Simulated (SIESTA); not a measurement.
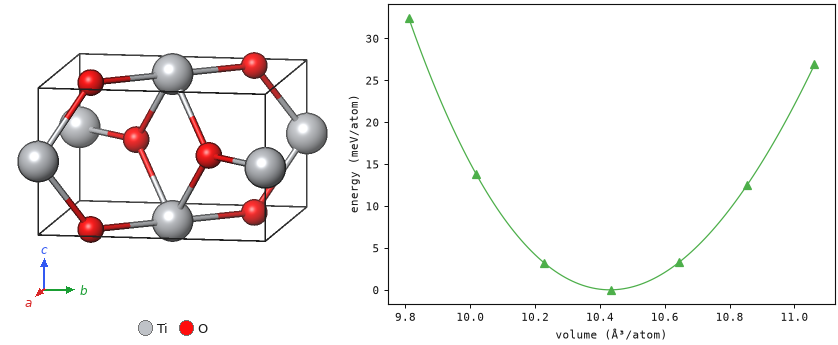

The plot gives the computed energy against volume for TiO₂, space group P4_2/mnm (No. 136). The conventional cell is drawn beside the plot.

Starting cell:
```xyz
6
Lattice="4.5998 0.0000 0.0000 0.0000 4.5998 0.0000 0.0000 0.0000 2.9592" Properties=species:S:1:pos:R:3 pbc="T T T"
Ti    0.0000    0.0000    1.4796
Ti    2.2999    2.2999    0.0000
O     1.3998    1.3998    1.4796
O     0.9001    3.6997    0.0000
O     3.6997    0.9001    0.0000
O     3.2000    3.2000    1.4796
```

Computed with SIESTA 5.4.2: DFT in numerical atomic orbitals with pseudopotentials, no spin polarisation; energies at scaled volumes of the given cell, shape and fractions fixed, counted from the fit's minimum, third-order Birch-Murnaghan fit. Level: PBE.

- k mesh: 4×4×6
- occupations: Fermi–Dirac
- smearing width: 0.05 eV
- potentials: PseudoDojo 0.4 standard, converted to PSML
- program settings: basis SZ, mesh cutoff 800 Ry

Give the fitted equation-of-state parameters.

Answer. A third-order Birch–Murnaghan fit gives V0 = 10.43 Å³/atom, B0 = 251 GPa and B′ = 4.5.

Keep in mind: basis without polarisation orbitals; shape and atomic fractions are frozen while scaling, which makes layered, chain and framework solids too stiff.

Time and hardware: the PBE equation of state behind this (6 atoms in its input) took 3.7 min (wall time) on one thread of Intel Xeon Platinum 8488C (Sapphire Rapids). The host was shared, so the time is rough.
